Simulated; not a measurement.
Run report: CH₄BClSi, geometry relaxation

System: CH₄BClSi.
Method: RKS PBE0-D4/def2-TZVP.

Figures and captions count atoms from 1; the log counts them from 0 in places.

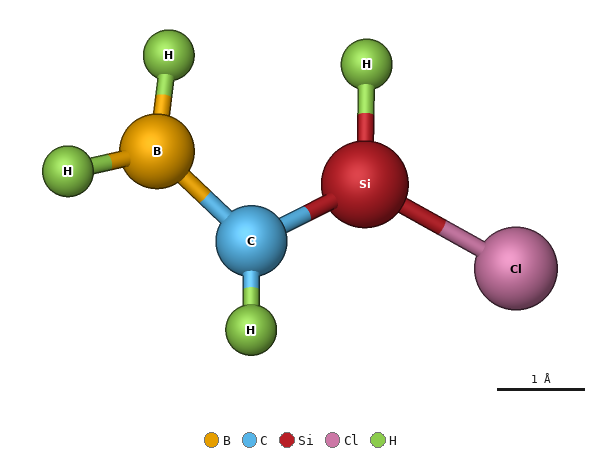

Figure 1. The starting structure (ball-and-stick view, seen at an oblique angle). Bond lengths as drawn: B–C 1.51 Å, B–H 1.22 Å, Cl–Si 2.06 Å, C–H 1.10 Å, C–Si 1.73 Å and H–Si 1.49 Å.

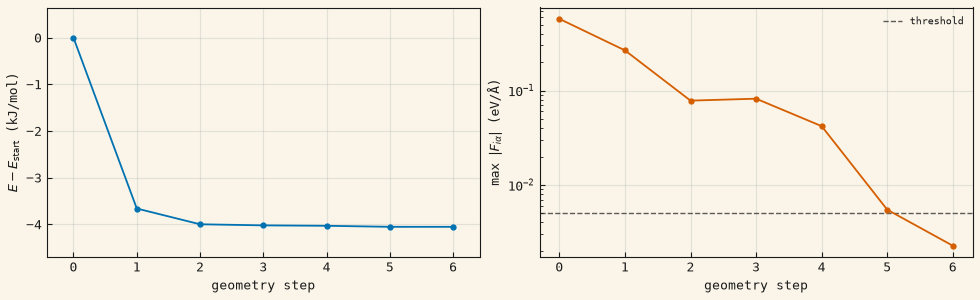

Figure 2. Progress of the relaxation, step by step (the first geometry is step 0 here and step 1 in the log).

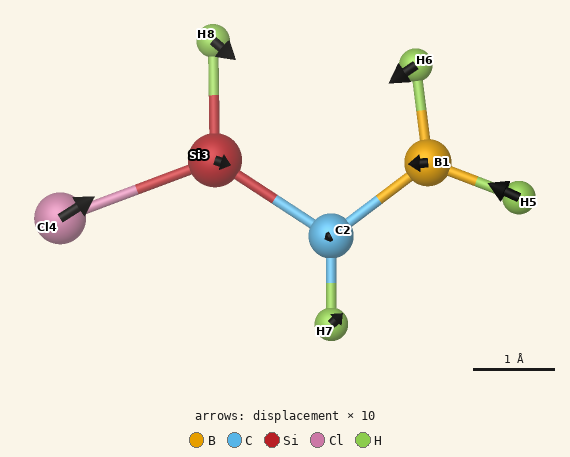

Figure 3. The starting structure with the displacements as black arrows, magnified 10 times (ball-and-stick view, seen on its broad side). The two geometries are laid on each other by the best rigid fit. After 6 geometry steps the energy has fallen by 4.05 kJ/mol. Largest force component: 0.57 eV/Å at the start, 0.0023 eV/Å at the end. The largest move after the best rigid fit is that of Cl4, 0.051 Å. Largest moves by element: Cl 0.051 Å, H 0.044 Å, B 0.025 Å, Si 0.021 Å, C 0.009 Å. Among the contacts that change: Si3–Cl4 2.063 → 2.030 Å, C2–Si3 1.732 → 1.707 Å, B1–H5 1.219 → 1.198 Å, Si3–H8 1.488 → 1.470 Å. (Atoms are counted from 1 in the order of the input.)

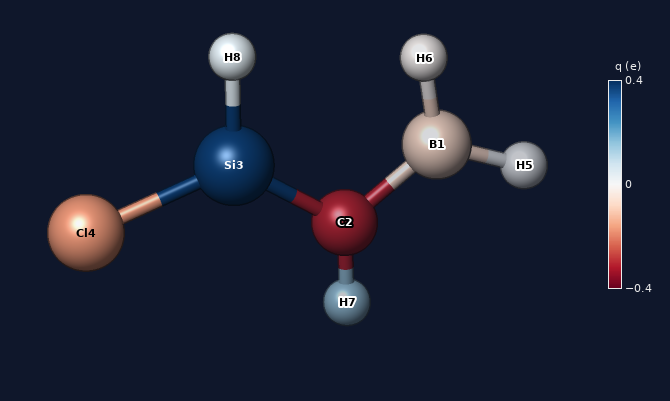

Figure 4. Mulliken charges, as the colour of each atom (ball-and-stick view, seen at a tilt; atoms are numbered from 1 in the order of the input). By element: B −0.08, C −0.31, Si +0.38, Cl −0.17 and H −0.02 to +0.14 e.

These pictures come from the run below.

## Input file
```yaml
crystal:
  periodic: [false, false, false]
  atoms:
    - {symbol: B, position_ang: [-0.338480, 1.371269, -0.219494]}
    - {symbol: C, position_ang: [0.585394, 0.200121, -0.476971]}
    - {symbol: Si, position_ang: [0.022454, -1.194566, 0.382148]}
    - {symbol: Cl, position_ang: [0.896373, -3.063515, 0.390809]}
    - {symbol: H, position_ang: [-0.147146, 2.466650, -0.718330]}
    - {symbol: H, position_ang: [-1.311465, 1.230960, 0.510744]}
    - {symbol: H, position_ang: [1.486230, 0.198120, -1.109091]}
    - {symbol: H, position_ang: [-1.193360, -1.209038, 1.240184]}
basis:
  gaussian: {orbitals: def2-TZVP}
hamiltonian: {xc: pbe0, dispersion: d4}
relax: {f_tol: 0.005, max_steps: 200}
```

Launched with:
```bash
dft run in.yaml --threads 2 --pin off --events-out ev --progress --plain --max-ram 4352MiB
```

## The program's output
```
Functional definition: PBE0
  name "PBE0"
  cite "Adamo & Barone, J. Chem. Phys. 110, 6158 (1999) doi:10.1063/1.478522"
  cite "Perdew, Burke & Ernzerhof, Phys. Rev. Lett. 77, 3865 (1996) doi:10.1103/PhysRevLett.77.3865"
  parent pbe
  parameter a = 0.25
  parameter kappa = 0.804
  parameter beta = 0.06672455060314922
  exchange = (1 - a)*pbe_x(kappa = kappa, mu = beta*pi^2/3) + a*exact_x
  correlation = pbe_c(beta = beta)
1061 factors; their error is unknown
mean field evaluation 1: about -22161.2099 eV, gradient 5.7e1 eV
mean field evaluation 2: about -22133.1100 eV, gradient 1.0e2 eV
mean field evaluation 4: about -22169.8040 eV, gradient 6.2e0 eV
mean field evaluation 8: about -22169.8958 eV, gradient 1.4e-1 eV
mean field evaluation 16: about -22169.9618 eV, gradient 2.2e-4 eV
mean field -22169.96180089 eV, -814.7310688428 hartree, gradient 2.8e-5 eV, S^2 0.000000; 0 other end points of the search recorded, 0 dependent functions left out
the calculation of the forces begins
reference -22169.96183375 eV, -814.7310700505 hartree; 23, 23 occupied and 137, 137 virtual orbitals, 1061 factors
relax step   1: F+E_penalty+E_count = -22170.11787283 eV  Δ(F+E_penalty+E_count) = +0.000e0 eV  max|allowed force component| = 5.745e-1 eV/Å  Δτ_max = 0.0000 Å  (28 SCF iters, accepted)
these checks for a lower state are left out or cut short: starts, cluster_reference, orbital_swaps, neighbouring_geometries, increment
1061 factors; their error is unknown
mean field -22169.99862556 eV, -814.7324221246 hartree, gradient 1.8e-5 eV, S^2 0.000000; 0 other end points of the search recorded, 0 dependent functions left out
the calculation of the forces begins
reference -22169.99865827 eV, -814.7324233266 hartree; 23, 23 occupied and 137, 137 virtual orbitals, 1061 factors
relax step   2: F+E_penalty+E_count = -22170.15579291 eV  Δ(F+E_penalty+E_count) = -3.792e-2 eV  max|allowed force component| = 2.664e-1 eV/Å  Δτ_max = 0.0431 Å  (32 SCF iters, accepted)
these checks for a lower state are left out or cut short: starts, cluster_reference, orbital_swaps, neighbouring_geometries, increment
1061 factors; their error is unknown
mean field evaluation 32: about -22170.0018 eV, gradient 1.7e-5 eV
mean field -22170.00180826 eV, -814.7325390866 hartree, gradient 1.7e-5 eV, S^2 0.000000; 0 other end points of the search recorded, 0 dependent functions left out
the calculation of the forces begins
reference -22170.00184091 eV, -814.7325402865 hartree; 23, 23 occupied and 137, 137 virtual orbitals, 1061 factors
relax step   3: F+E_penalty+E_count = -22170.15929280 eV  Δ(F+E_penalty+E_count) = -3.500e-3 eV  max|allowed force component| = 7.817e-2 eV/Å  Δτ_max = 0.0156 Å  (32 SCF iters, accepted)
these checks for a lower state are left out or cut short: starts, cluster_reference, orbital_swaps, neighbouring_geometries, increment
1061 factors; their error is unknown
mean field -22170.00192173 eV, -814.7325432565 hartree, gradient 1.7e-5 eV, S^2 0.000000; 0 other end points of the search recorded, 0 dependent functions left out
the calculation of the forces begins
reference -22170.00195433 eV, -814.7325444546 hartree; 23, 23 occupied and 137, 137 virtual orbitals, 1061 factors
relax step   4: F+E_penalty+E_count = -22170.15953629 eV  Δ(F+E_penalty+E_count) = -2.435e-4 eV  max|allowed force component| = 8.195e-2 eV/Å  Δτ_max = 0.0147 Å  (31 SCF iters, accepted)
these checks for a lower state are left out or cut short: starts, cluster_reference, orbital_swaps, neighbouring_geometries, increment
1061 factors; their error is unknown
mean field -22170.00212438 eV, -814.7325507040 hartree, gradient 1.7e-5 eV, S^2 0.000000; 0 other end points of the search recorded, 0 dependent functions left out
the calculation of the forces begins
reference -22170.00215700 eV, -814.7325519024 hartree; 23, 23 occupied and 137, 137 virtual orbitals, 1061 factors
relax step   5: F+E_penalty+E_count = -22170.15962921 eV  Δ(F+E_penalty+E_count) = -9.292e-5 eV  max|allowed force component| = 4.193e-2 eV/Å  Δτ_max = 0.0065 Å  (32 SCF iters, accepted)
these checks for a lower state are left out or cut short: starts, cluster_reference, orbital_swaps, neighbouring_geometries, increment
1061 factors; their error is unknown
mean field -22170.00234469 eV, -814.7325588000 hartree, gradient 1.7e-5 eV, S^2 0.000000; 0 other end points of the search recorded, 0 dependent functions left out
the calculation of the forces begins
reference -22170.00237730 eV, -814.7325599983 hartree; 23, 23 occupied and 137, 137 virtual orbitals, 1061 factors
relax step   6: F+E_penalty+E_count = -22170.15985663 eV  Δ(F+E_penalty+E_count) = -2.274e-4 eV  max|allowed force component| = 5.467e-3 eV/Å  Δτ_max = 0.0048 Å  (32 SCF iters, accepted)
these checks for a lower state are left out or cut short: starts, cluster_reference, orbital_swaps, neighbouring_geometries, increment
1061 factors; their error is unknown
mean field -22170.00234478 eV, -814.7325588032 hartree, gradient 1.4e-5 eV, S^2 0.000000; 0 other end points of the search recorded, 0 dependent functions left out
the calculation of the forces begins
reference -22170.00237738 eV, -814.7325600015 hartree; 23, 23 occupied and 137, 137 virtual orbitals, 1061 factors
relax step   7: F+E_penalty+E_count = -22170.15985954 eV  Δ(F+E_penalty+E_count) = -2.915e-6 eV  max|allowed force component| = 2.269e-3 eV/Å  Δτ_max = 0.0013 Å  (23 SCF iters, accepted)
1061 factors; their error is unknown
mean field evaluation 64: about -22169.3129 eV, gradient 1.3e1 eV
mean field -22170.00234478 eV, -814.7325588032 hartree, gradient 1.4e-5 eV, S^2 0.000000; 1 other end points of the search recorded, 0 dependent functions left out
the calculation of the forces begins
reference -22170.00237738 eV, -814.7325600015 hartree; 23, 23 occupied and 137, 137 virtual orbitals, 1061 factors
Total energy: -22170.15989215 eV, -814.7383485623 hartree
Atom 0 at    -0.333228     1.347086    -0.214836 Å, force     0.000642    -0.000602    -0.000206 eV/Å
Atom 1 at     0.590206     0.192261    -0.477291 Å, force    -0.000316     0.000677    -0.000331 eV/Å
Atom 2 at     0.024678    -1.175045     0.373888 Å, force    -0.000029     0.000588     0.002269 eV/Å
Atom 3 at     0.867086    -3.021679     0.396339 Å, force    -0.000094    -0.000279    -0.000317 eV/Å
Atom 4 at    -0.156970     2.428387    -0.700106 Å, force    -0.000009     0.000316     0.000414 eV/Å
Atom 5 at    -1.287653     1.197989     0.505155 Å, force    -0.000384    -0.000163    -0.000243 eV/Å
Atom 6 at     1.473262     0.212355    -1.103648 Å, force    -0.000180    -0.000377    -0.000506 eV/Å
Atom 7 at    -1.177381    -1.181353     1.220497 Å, force     0.000370    -0.000160    -0.001079 eV/Å
Dipole moment:     0.003107    -0.386094     0.126296 e Å
```

## Trajectory as extended XYZ (Å, eV, eV/Å), 7 frames, from step=1 to step=7
```
8
Properties=species:S:1:pos:R:3:forces:R:3 step=1 energy=-22170.11787
B    -0.3385    1.3713   -0.2195   -0.0209   0.0365   0.0090
C     0.5854    0.2001   -0.4770    0.0183  -0.3442   0.0977
Si    0.0225   -1.1946    0.3821    0.2170   0.1057  -0.1877
Cl    0.8964   -3.0635    0.3908   -0.2747   0.5745   0.0017
H    -0.1471    2.4667   -0.7183   -0.0750  -0.4167   0.1892
H    -1.3115    1.2310    0.5107    0.3530   0.0326  -0.2606
H     1.4862    0.1981   -1.1091   -0.4842   0.0300   0.3313
H    -1.1934   -1.2090    1.2402    0.2664  -0.0185  -0.1805
8
Properties=species:S:1:pos:R:3:forces:R:3 step=2 energy=-22170.15579
B    -0.3345    1.3598   -0.2171   -0.0009  -0.0010  -0.0146
C     0.5840    0.1967   -0.4764   -0.0346  -0.2286   0.1108
Si    0.0223   -1.1841    0.3786    0.0413   0.2664  -0.1182
Cl    0.8795   -3.0239    0.3898   -0.0055   0.0081   0.0011
H    -0.1491    2.4426   -0.7092   -0.0258  -0.1108   0.0608
H    -1.2953    1.2153    0.5043    0.0977   0.0153  -0.0695
H     1.4747    0.1979   -1.1004   -0.1348   0.0363   0.0788
H    -1.1816   -1.2043    1.2304    0.0626   0.0144  -0.0491
8
Properties=species:S:1:pos:R:3:forces:R:3 step=3 energy=-22170.15929
B    -0.3355    1.3523   -0.2186    0.0264   0.0077   0.0368
C     0.5857    0.1946   -0.4717    0.0003  -0.0782  -0.0113
Si    0.0233   -1.1777    0.3760   -0.0081   0.0433  -0.0075
Cl    0.8766   -3.0184    0.3891    0.0000  -0.0128   0.0045
H    -0.1515    2.4322   -0.7030   -0.0105   0.0046  -0.0154
H    -1.2890    1.2084    0.5030   -0.0157  -0.0019  -0.0039
H     1.4687    0.1994   -1.0985    0.0087   0.0396  -0.0062
H    -1.1782   -1.1908    1.2235   -0.0011  -0.0023   0.0030
8
Properties=species:S:1:pos:R:3:forces:R:3 step=4 energy=-22170.15954
B    -0.3334    1.3450   -0.2149    0.0390  -0.0005  -0.0099
C     0.5921    0.1911   -0.4781   -0.0819   0.0124   0.0413
Si    0.0208   -1.1727    0.3755    0.0431  -0.0025  -0.0266
Cl    0.8704   -3.0163    0.3937   -0.0113  -0.0126   0.0115
H    -0.1545    2.4259   -0.6989   -0.0088   0.0138  -0.0046
H    -1.2879    1.1979    0.5052   -0.0015  -0.0107  -0.0002
H     1.4738    0.2114   -1.1053    0.0148  -0.0059  -0.0046
H    -1.1812   -1.1822    1.2228    0.0067   0.0059  -0.0070
8
Properties=species:S:1:pos:R:3:forces:R:3 step=5 energy=-22170.15963
B    -0.3311    1.3492   -0.2122   -0.0339  -0.0167  -0.0419
C     0.5863    0.1914   -0.4804    0.0318   0.0126   0.0183
Si    0.0248   -1.1749    0.3736   -0.0101  -0.0237   0.0137
Cl    0.8686   -3.0211    0.3977    0.0019   0.0043  -0.0032
H    -0.1560    2.4291   -0.7001    0.0134   0.0126   0.0124
H    -1.2880    1.1996    0.5037   -0.0002   0.0038   0.0181
H     1.4722    0.2110   -1.1023    0.0036   0.0024  -0.0189
H    -1.1769   -1.1843    1.2201   -0.0066   0.0047   0.0015
8
Properties=species:S:1:pos:R:3:forces:R:3 step=6 energy=-22170.15986
B    -0.3335    1.3471   -0.2151    0.0024  -0.0007   0.0009
C     0.5900    0.1921   -0.4773   -0.0005   0.0009   0.0014
Si    0.0251   -1.1751    0.3746    0.0009   0.0032  -0.0055
Cl    0.8669   -3.0220    0.3956    0.0007  -0.0004   0.0013
H    -0.1565    2.4287   -0.6997   -0.0008  -0.0013  -0.0004
H    -1.2884    1.1979    0.5041   -0.0002   0.0000   0.0007
H     1.4732    0.2123   -1.1034    0.0002  -0.0006  -0.0006
H    -1.1767   -1.1811    1.2211   -0.0028  -0.0011   0.0022
8
Properties=species:S:1:pos:R:3:forces:R:3 step=7 energy=-22170.15986
B    -0.3332    1.3471   -0.2148    0.0006  -0.0006  -0.0002
C     0.5902    0.1923   -0.4773   -0.0003   0.0007  -0.0003
Si    0.0247   -1.1750    0.3739    0.0000   0.0006   0.0023
Cl    0.8671   -3.0217    0.3963   -0.0001  -0.0003  -0.0003
H    -0.1570    2.4284   -0.7001    0.0000   0.0003   0.0004
H    -1.2877    1.1980    0.5052   -0.0004  -0.0002  -0.0002
H     1.4733    0.2124   -1.1036   -0.0002  -0.0004  -0.0005
H    -1.1774   -1.1814    1.2205    0.0004  -0.0002  -0.0011
```

## Key numbers

| quantity | value |
| --- | --- |
| outcome | converged |
| total energy | −22170.1599 eV |
| mean-field energy | −22170.0024 eV |
| dispersion energy | −0.1575 eV |
| SCF solution under orbital rotations | stable |
| largest force (length of the vector) at the end | 0.002 eV/Å |
| dipole moment | 1.95 D |
| hardware | 2 threads of Arm Neoverse V1, 23 GiB of memory available, shared host |
| wall time | 32 s (CPU time 60 s) |
| peak memory | 0.33 GiB |
